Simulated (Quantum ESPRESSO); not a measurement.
# Angle-resolved view of monolayer Al2ZnS4, part 6 of 8

Wanted: the bands by layer, the work function or ionisation potential, and valence spectra of monolayer Al2ZnS4.

Quantum ESPRESSO 7.5; DFT, PBEsol, plane waves, ultrasoft GBRV pseudopotentials, scalar-relativistic.

So far, work function, upper face (eV): step 5 (planar potential and vacuum level) 3.26.

## Step 7: Bands by layer (continued)

Peaks of A(k,E) at the labelled points: for each region the eleven nearest the zero at most, each over 6 % of that point's highest, and the highest may be left out; weight and spread sum the levels within three half widths or 0.3 eV, so near peaks share levels. Peaks of the spectral function, the first 40 of 101 rows:

```
point  weight on  E (eV)  A (1/eV)  weight near the peak  rms spread of levels (eV)
    K      total   -5.52     2.953                     4                      0.227
    K      total   -4.86     3.736                     2                      0.042
    K      total    -4.2     3.064                     2                      0.097
    K      total   -3.04     2.004                     2                      0.272
    K      total   -2.52     1.928                     2                      0.272
    K      total   -0.66     1.708                     1                          0
    K      total     0.9     1.723                     1                          0
    K      total    2.22     1.807                     1                          0
    K      total    3.32     3.122                     2                      0.067
    K        top   -7.08     1.421                 1.065                      0.242
    K        top    -6.5     0.629                 1.307                      0.409
    K        top   -4.88     0.881                  0.49                      0.029
    K        top   -4.24      0.94                 0.665                      0.195
    K        top    -2.5     0.139                  0.08                      0.216
    K        top     0.9     0.949                 0.566                          0
    K        top    2.22     1.219                 0.709                          0
    K        top    3.34     1.262                 0.753                      0.066
    K     middle   -7.06     0.589                 0.806                      0.233
    K     middle   -6.34      1.85                 1.866                      0.225
    K     middle   -4.82      1.72                 1.178                      0.213
    K     middle   -4.08       1.4                 0.871                      0.082
    K     middle    -2.5     1.062                 0.726                       0.19
    K     middle     0.9     0.558                 0.328                          0
    K     middle    2.22     0.507                 0.267                          0
    K     middle    3.28     1.449                 0.964                      0.064
    K     bottom   -6.06     4.398                 4.355                      0.278
    K     bottom   -5.52     2.176                 3.131                      0.247
    K     bottom    -4.9     1.061                  1.37                       0.28
    K     bottom   -4.24     0.834                 0.465                      0.146
    K     bottom   -3.04     1.502                 1.076                      0.213
    K     bottom   -0.66     1.529                 0.942                          0
    Γ      total   -5.28     2.344                     1                          0
    Γ      total   -4.54      3.63                     2                          0
    Γ      total   -3.64     2.506                     3                      0.222
    Γ      total    -3.2     4.067                     5                      0.356
    Γ      total   -2.72     3.876                     4                      0.239
    Γ      total   -1.26     1.857                     1                          0
    Γ      total    0.14     4.722                     3                      0.046
    Γ      total    1.48     2.255                     2                      0.194
    Γ      total    1.82     2.373                     2                      0.194
```

States with weight above 0.08 nearest the zero at K of the zone, within the window kept, -8.0 to 3.8 eV (levels that the program groups as degenerate share a row):

```
E (eV)  weight, total  weight, top  weight, middle  weight, bottom
 -4.81           1.00         0.07            0.86            0.02
 -4.26           1.00         0.46            0.20            0.34
 -4.06           1.00         0.14            0.67            0.11
 -3.05           1.00         0.02            0.10            0.87
 -2.50           1.00         0.07            0.62            0.20
 -0.66           1.00         0.01            0.03            0.94
  0.89           1.00         0.57            0.33            0.03
  2.22           1.00         0.71            0.27            0.01
  3.25           1.00         0.32            0.63            0.01
  3.38           1.00         0.44            0.33            0.12
```

States with weight above 0.08 nearest the zero at Γ of the zone, within the window kept, -8.0 to 3.8 eV (levels that the program groups as degenerate share a row):

```
E (eV)  weight, total  weight, top  weight, middle  weight, bottom
 -3.20           2.00         0.08            1.83            0.00
 -2.72           2.00         0.04            1.88            0.01
 -1.26           1.00         0.08            0.27            0.63
  0.07           1.00         0.86            0.10            0.03
  0.17           2.00         0.00            0.01            1.99
  1.45           1.00         0.15            0.74            0.05
  1.84           1.00         0.05            0.88            0.02
  2.55           2.00         1.75            0.22            0.00
  2.83           1.00         0.66            0.06            0.00
  3.57           1.00         0.03            0.11            0.85
```

States with weight above 0.08 nearest the zero at M of the zone, within the window kept, -8.0 to 3.8 eV (levels that the program groups as degenerate share a row):

| E (eV) | weight, total | weight, top | weight, middle | weight, bottom |
| --- | --- | --- | --- | --- |
| -4.27 | 1.00 | 0.57 | 0.37 | 0.01 |
| -3.03 | 1.00 | 0.05 | 0.58 | 0.26 |
| -2.87 | 1.00 | 0.04 | 0.88 | 0.02 |
| -1.37 | 1.00 | 0.00 | 0.02 | 0.97 |
| -0.77 | 1.00 | 0.01 | 0.07 | 0.91 |
| -0.12 | 1.00 | 0.86 | 0.11 | 0.01 |
| 0.43 | 1.00 | 0.24 | 0.70 | 0.01 |
| 1.56 | 1.00 | 0.61 | 0.32 | 0.03 |
| 2.98 | 1.00 | 0.30 | 0.57 | 0.06 |
| 3.58 | 1.00 | 0.13 | 0.57 | 0.22 |

## Step 8: Without the dipole correction: self-consistent run

Leaving out the dipole correction shows the spurious field between unlike faces.

scf.in reads:

```
&control
  calculation = 'scf'
  prefix = 'pes'
  outdir = './tmp'
  pseudo_dir = './pp'
  tprnfor = .true.
/
&system
  ibrav = 0
  nat = 7
  ntyp = 3
  ecutwfc = 40.0
  ecutrho = 200.0
  occupations = 'smearing'
  nbnd = 34
  smearing = 'fd'
  degauss = 0.00147
/
&electrons
  conv_thr = 4.2e-08
  mixing_beta = 0.3
  electron_maxstep = 120
  mixing_mode = 'local-TF'
/
ATOMIC_SPECIES
S 32.0600 s_pbesol_v1.4.uspp.F.UPF
Al 26.9815 al_pbesol_v1.uspp.F.UPF
Zn 65.3800 zn_pbesol_v1.uspp.F.UPF
CELL_PARAMETERS angstrom
 3.696130290 0.000000000 0.000000000
 -1.848065140 3.200941230 0.000000000
 0.000000000 0.000000000 23.983768080
ATOMIC_POSITIONS crystal
S 0.000000020 0.000000190 0.684705740
Al 0.333333350 0.666666870 0.646956600
S 0.333333340 0.666666760 0.555295120
Al 0.666666690 0.333333550 0.496991750
S 0.000000030 0.000000210 0.452057970
Zn -0.000000020 -0.000000440 0.343793190
S 0.666666590 0.333332860 0.318992160
K_POINTS automatic
12 12 1 0 0 0
```

Launch:

```sh
> OMP_NUM_THREADS=1 mpirun -n 4 pw.x -nk 4 -in scf.in > scf.out
```

The program printed:

```text
[banner, memory and clock lines left out]
Program PWSCF v.7.5 starts

          URL

     Message from routine setup:
     using ibrav=0 with symmetry is DISCOURAGED, use correct ibrav instead

     G-vector sticks info

     bravais-lattice index     =            0
     lattice parameter (alat)  =       6.9847  a.u.
     unit-cell volume          =    1914.8687 (a.u.)^3
     number of atoms/cell      =            7
     number of atomic types    =            3
     number of electrons       =        50.00
     number of Kohn-Sham states=           34
     kinetic-energy cutoff     =      40.0000  Ry
     charge density cutoff     =     200.0000  Ry
     scf convergence threshold =      4.2E-08
     mixing beta               =       0.3000
     number of iterations used =            8  local-TF  mixing
     Exchange-correlation= SLA  PW   PSX  PSC
                           (   1   4  10   8   0   0   0)

     celldm(1)=   6.984674  celldm(2)=   0.000000  celldm(3)=   0.000000
     celldm(4)=   0.000000  celldm(5)=   0.000000  celldm(6)=   0.000000

     crystal axes: (cart. coord. in units of alat)
               a(1) = (   1.000000   0.000000   0.000000 )
               a(2) = (  -0.500000   0.866025   0.000000 )
               a(3) = (   0.000000   0.000000   6.488886 )

     reciprocal axes: (cart. coord. in units 2 pi/alat)
               b(1) = (  1.000000  0.577351 -0.000000 )
               b(2) = (  0.000000  1.154701  0.000000 )
               b(3) = (  0.000000 -0.000000  0.154110 )

     PseudoPot. # 1 for S  read from file:
     ./pp/s_pbesol_v1.4.uspp.F.UPF
     Pseudo is Ultrasoft + core correction, Zval =  6.0
     Generated by new atomic code, or converted to UPF format
     Using radial grid of  907 points,  6 beta functions with:
                l(1) =   0
                l(2) =   0
                l(3) =   1
                l(4) =   1
                l(5) =   2
                l(6) =   2
     Q(r) pseudized with  8 coefficients,  rinner =    1.300   1.300   1.300
                                                       1.300   1.300

     PseudoPot. # 2 for Al read from file:
     ./pp/al_pbesol_v1.uspp.F.UPF
     Pseudo is Ultrasoft + core correction, Zval =  3.0
     Generated by new atomic code, or converted to UPF format
     Using radial grid of  893 points,  3 beta functions with:
                l(1) =   0
                l(2) =   1
                l(3) =   2
     Q(r) pseudized with  8 coefficients,  rinner =    0.900   0.900   0.900
                                                       0.900   0.900

     PseudoPot. # 3 for Zn read from file:
     ./pp/zn_pbesol_v1.uspp.F.UPF
     Pseudo is Ultrasoft, Zval = 20.0
     Generated by new atomic code, or converted to UPF format
     Using radial grid of  943 points,  6 beta functions with:
                l(1) =   0
                l(2) =   0
                l(3) =   1
                l(4) =   1
                l(5) =   2
                l(6) =   2
     Q(r) pseudized with  8 coefficients,  rinner =    1.100   1.100   1.100
                                                       1.100   1.100

     atomic species   valence    mass     pseudopotential
     S                 6.00    32.06000     S ( 1.00)
     Al                3.00    26.98150     Al( 1.00)
     Zn               20.00    65.38000     Zn( 1.00)

      6 Sym. Ops. (no inversion) found

   Cartesian axes

     site n.     atom                  positions (alat units)
         1        S      tau(   1) = (  -0.0000001   0.0000002   4.4429775  )
         2        Al     tau(   2) = (  -0.0000001   0.5773502   4.1980276  )
         3        S      tau(   3) = (  -0.0000000   0.5773501   3.6032467  )
         4        Al     tau(   4) = (   0.4999999   0.2886752   3.2249228  )
         5        S      tau(   5) = (  -0.0000001   0.0000002   2.9333526  )
         6        Zn     tau(   6) = (   0.0000002  -0.0000004   2.2308348  )
         7        S      tau(   7) = (   0.5000002   0.2886746   2.0699038  )

     number of k points=    19  Fermi-Dirac smearing, width (Ry)=  0.0015
                       cart. coord. in units 2pi/alat
        k(    1) = (   0.0000000   0.0000000   0.0000000), wk =   0.0138889
        k(    2) = (   0.0000000   0.0962251   0.0000000), wk =   0.0833333
        k(    3) = (   0.0000000   0.1924502   0.0000000), wk =   0.0833333
        k(    4) = (   0.0000000   0.2886753   0.0000000), wk =   0.0833333
        k(    5) = (   0.0000000   0.3849004   0.0000000), wk =   0.0833333
        k(    6) = (   0.0000000   0.4811254   0.0000000), wk =   0.0833333
        k(    7) = (   0.0000000  -0.5773505   0.0000000), wk =   0.0416667
        k(    8) = (   0.0833333   0.1443376   0.0000000), wk =   0.0833333
        k(    9) = (   0.0833333   0.2405627   0.0000000), wk =   0.1666667
        k(   10) = (   0.0833333   0.3367878   0.0000000), wk =   0.1666667
        k(   11) = (   0.0833333   0.4330129   0.0000000), wk =   0.1666667
        k(   12) = (   0.0833333   0.5292380   0.0000000), wk =   0.1666667
        k(   13) = (   0.1666667   0.2886753   0.0000000), wk =   0.0833333
        k(   14) = (   0.1666667   0.3849004   0.0000000), wk =   0.1666667
        k(   15) = (   0.1666667   0.4811254   0.0000000), wk =   0.1666667
        k(   16) = (   0.1666667   0.5773505   0.0000000), wk =   0.0833333
        k(   17) = (   0.2500000   0.4330129   0.0000000), wk =   0.0833333
        k(   18) = (   0.2500000   0.5292380   0.0000000), wk =   0.1666667
        k(   19) = (   0.3333333   0.5773505   0.0000000), wk =   0.0277778

     Dense  grid:    91585 G-vectors     FFT dimensions: (  32,  32, 216)

     Smooth grid:    65409 G-vectors     FFT dimensions: (  30,  30, 192)

     Initial potential from superposition of free atoms

     starting charge      49.9950, renormalised to      50.0000

     negative rho (up, down):  4.086E-04 0.000E+00
     Starting wfcs are   37 randomized atomic wfcs

     per-process dynamical memory:    95.3 Mb

     Self-consistent Calculation

     iteration #  1     ecut=    40.00 Ry     beta= 0.30
     Davidson diagonalization with overlap
     ethr =  1.00E-02,  avg # of iterations =  5.4

     Threshold (ethr) on eigenvalues was too large:
     Diagonalizing with lowered threshold

     Davidson diagonalization with overlap
     ethr =  8.96E-04,  avg # of iterations =  1.4

     negative rho (up, down):  1.999E-04 0.000E+00

     total energy              =    -571.12936534 Ry
     estimated scf accuracy    <       0.44127490 Ry

     iteration #  2     ecut=    40.00 Ry     beta= 0.30
[...]
ethr =  6.78E-07,  avg # of iterations =  1.8

[...]
total energy              =    -571.06319304 Ry
     estimated scf accuracy    <       0.00134426 Ry

     iteration # 17     ecut=    40.00 Ry     beta= 0.30
     Davidson diagonalization with overlap
     ethr =  6.78E-07,  avg # of iterations =  1.0

[...]
total energy              =    -571.06322901 Ry
     estimated scf accuracy    <       0.00019003 Ry

     iteration # 18     ecut=    40.00 Ry     beta= 0.30
     Davidson diagonalization with overlap
     ethr =  3.80E-07,  avg # of iterations =  1.0

[...]
total energy              =    -571.06316520 Ry
     estimated scf accuracy    <       0.00065934 Ry

     iteration # 19     ecut=    40.00 Ry     beta= 0.30
     Davidson diagonalization with overlap
     ethr =  3.80E-07,  avg # of iterations =  1.4

     negative rho (up, down):  4.193E-04 0.000E+00

     total energy              =    -571.06320637 Ry
     estimated scf accuracy    <       0.00029404 Ry

     iteration # 20     ecut=    40.00 Ry     beta= 0.30
     Davidson diagonalization with overlap
     ethr =  3.80E-07,  avg # of iterations =  1.0

     negative rho (up, down):  3.905E-04 0.000E+00

     total energy              =    -571.06320980 Ry
     estimated scf accuracy    <       0.00002145 Ry

     iteration # 21     ecut=    40.00 Ry     beta= 0.30
     Davidson diagonalization with overlap
     ethr =  4.29E-08,  avg # of iterations =  1.0

     negative rho (up, down):  3.847E-04 0.000E+00

     total energy              =    -571.06321055 Ry
     estimated scf accuracy    <       0.00000026 Ry

     iteration # 22     ecut=    40.00 Ry     beta= 0.30
     Davidson diagonalization with overlap
     ethr =  5.23E-10,  avg # of iterations =  3.2

     negative rho (up, down):  3.954E-04 0.000E+00

     total energy              =    -571.06321057 Ry
     estimated scf accuracy    <       0.00000116 Ry

     iteration # 23     ecut=    40.00 Ry     beta= 0.30
     Davidson diagonalization with overlap
     ethr =  5.23E-10,  avg # of iterations =  1.0

     negative rho (up, down):  4.035E-04 0.000E+00

     total energy              =    -571.06321058 Ry
     estimated scf accuracy    <       0.00000013 Ry

     iteration # 24     ecut=    40.00 Ry     beta= 0.30
     Davidson diagonalization with overlap
     ethr =  2.54E-10,  avg # of iterations =  2.0

     negative rho (up, down):  3.956E-04 0.000E+00

     total energy              =    -571.06321055 Ry
     estimated scf accuracy    <       0.00000086 Ry

     iteration # 25     ecut=    40.00 Ry     beta= 0.30
     Davidson diagonalization with overlap
     ethr =  2.54E-10,  avg # of iterations =  1.1

     negative rho (up, down):  4.021E-04 0.000E+00

     End of self-consistent calculation

          k = 0.0000 0.0000 0.0000 (  8113 PWs)   bands (ev):

  -123.7681 -78.1188 -78.0814 -78.0813 -15.1901 -14.5220 -12.9417 -11.6727
    -6.8187  -5.6641  -5.6641  -5.1968  -5.0480  -5.0480  -4.3504  -3.6208
    -3.6208  -2.7677  -2.2997  -2.2997  -1.8248  -1.8248  -0.3911   1.0025
     1.0552   1.0552   2.3492   2.7315   3.4663   3.4663   4.1963   4.4321
     4.5795   4.5795

          k = 0.0000 0.0962 0.0000 (  8091 PWs)   bands (ev):

  -123.7681 -78.1188 -78.0814 -78.0813 -15.1322 -14.4641 -12.9099 -11.6239
    -6.7880  -5.6657  -5.6456  -5.1952  -5.0619  -5.0487  -4.3523  -4.0072
    -3.7044  -2.9153  -2.5683  -2.4854  -2.0541  -1.7528  -0.3142   0.5822
     0.9283   1.3610   2.6186   3.0149   3.2962   3.6583   4.1858   4.5462
     4.7532   4.8675

          k = 0.0000 0.1925 0.0000 (  8104 PWs)   bands (ev):

  -123.7681 -78.1188 -78.0814 -78.0813 -14.9653 -14.2973 -12.8238 -11.4856
    -6.7310  -5.6631  -5.5941  -5.2170  -5.1020  -5.0495  -4.8147  -4.4279
    -3.9154  -3.6379  -2.8302  -2.7164  -2.4705  -1.7117  -0.3995  -0.1980
     0.6071   1.8401   2.6240   3.0932   3.8747   4.1374   4.4205   4.6777
     5.1867   5.2598

          k = 0.0000 0.2887 0.0000 (  8158 PWs)   bands (ev):

  -123.7681 -78.1188 -78.0814 -78.0814 -14.7120 -14.0441 -12.7115 -11.2842
    -6.8048  -5.6953  -5.6368  -5.5226  -5.2168  -5.1674  -5.0473  -4.7747
    -4.1706  -4.1453  -3.1735  -3.0086  -2.6672  -1.7639  -1.3597  -0.1243
     0.2127   1.5914   2.2052   3.2461   4.3106   4.6062   4.7968   5.0811
     5.3521   5.7263

          k = 0.0000 0.3849 0.0000 (  8184 PWs)   bands (ev):

[...]
5.5869   6.2508

          k = 0.0000 0.4811 0.0000 (  8202 PWs)   bands (ev):

[...]
5.9608   6.3673

          k = 0.0000-0.5774 0.0000 (  8200 PWs)   bands (ev):

[...]
5.9971   6.5032

          k = 0.0833 0.1443 0.0000 (  8111 PWs)   bands (ev):

[...]
5.1358   5.1571

          k = 0.0833 0.2406 0.0000 (  8162 PWs)   bands (ev):

[...]
5.3638   5.5169

          k = 0.0833 0.3368 0.0000 (  8169 PWs)   bands (ev):

[...]
5.5479   5.8672

          k = 0.0833 0.4330 0.0000 (  8190 PWs)   bands (ev):

[...]
5.9733   6.2879

          k = 0.0833 0.5292 0.0000 (  8195 PWs)   bands (ev):

[...]
6.0267   6.6564

          k = 0.1667 0.2887 0.0000 (  8189 PWs)   bands (ev):

[...]
5.3817   5.8842

          k = 0.1667 0.3849 0.0000 (  8197 PWs)   bands (ev):

[...]
5.7254   6.0528

          k = 0.1667 0.4811 0.0000 (  8205 PWs)   bands (ev):

[...]
6.1399   6.3096

          k = 0.1667 0.5774 0.0000 (  8203 PWs)   bands (ev):

[...]
6.1018   6.4022

          k = 0.2500 0.4330 0.0000 (  8207 PWs)   bands (ev):

[...]
6.2196   6.2365

          k = 0.2500 0.5292 0.0000 (  8213 PWs)   bands (ev):

  -123.7681 -78.1188 -78.0815 -78.0814 -13.9443 -13.2733 -12.5092 -10.7472
    -7.5295  -6.7780  -5.9143  -5.5722  -5.3817  -5.3449  -5.2457  -5.1225
    -4.9623  -4.6439  -4.0420  -3.7475  -3.3704  -2.9987  -1.9417  -1.6313
     0.1965   1.8319   3.0750   3.6722   4.1258   4.7957   5.6785   5.7901
     6.0563   6.3526

          k = 0.3333 0.5774 0.0000 (  8199 PWs)   bands (ev):

  -123.7681 -78.1188 -78.0815 -78.0814 -13.8931 -13.2235 -12.4964 -10.7155
    -7.4759  -6.8076  -6.1655  -5.5937  -5.3998  -5.3507  -5.1825  -5.1114
    -5.0379  -4.5996  -3.9855  -3.9140  -3.3449  -3.1698  -2.1647  -1.6118
     0.2057   1.8026   3.1497   4.1510   4.2887   5.0565   5.6482   5.8404
     5.9757   6.7088

     the Fermi energy is     0.9073 ev

!    total energy              =    -571.06321055 Ry
     estimated scf accuracy    <       0.00000002 Ry
     smearing contrib. (-TS)   =      -0.00015666 Ry
     internal energy E=F+TS    =    -571.06305389 Ry

     The total energy is F=E-TS. E is the sum of the following terms:
     one-electron contribution =   -2317.33387034 Ry
     hartree contribution      =    1165.57762475 Ry
     xc contribution           =     -83.76181917 Ry
     ewald contribution        =     664.45501087 Ry

     convergence has been achieved in  25 iterations

     negative rho (up, down):  4.021E-04 0.000E+00

     Forces acting on atoms (cartesian axes, Ry/au):

     atom    1 type  1   force =     0.00000000    0.00000000    0.00354118
     atom    2 type  2   force =     0.00000000    0.00000000    0.00115913
     atom    3 type  1   force =     0.00000000   -0.00000000    0.00134227
     atom    4 type  2   force =     0.00000000    0.00000000   -0.00038880
     atom    5 type  1   force =     0.00000000    0.00000000   -0.00131794
     atom    6 type  3   force =     0.00000000    0.00000000   -0.00262641
     atom    7 type  1   force =     0.00000000    0.00000000   -0.00170943

     Total force =     0.005234     Total SCF correction =     0.000438

     XML data file, charge density, pseudopotentials, collected wavefunctions

                                        0.00s GPU  (     498 calls)
```

The job ended after 72 s (4 MPI ranks of Arm Neoverse V2, shared host; 4.8 min of CPU time).

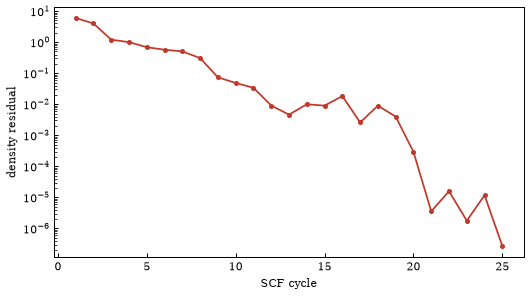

Residual by cycle in this run.

The run finished; it serves as a test, and its numbers are not taken as the result.

(Part 6 of 8 ends here.)

[Logs are printed without paths, hosts, clocks, repeated set-up lines and the standing remarks that a program may print on its own settings, such as how far it seeks lower states.]

[Hosts, paths, dates, database ids (printed as entryN), source tags and the programs' standing remarks are cut or masked in the printed files.]

[Maps of the electrostatic potential energy from the unnamed code leave out the sawtooth potential of an applied field or a dipole correction, so their vacuum need not be flat; work functions include it.]
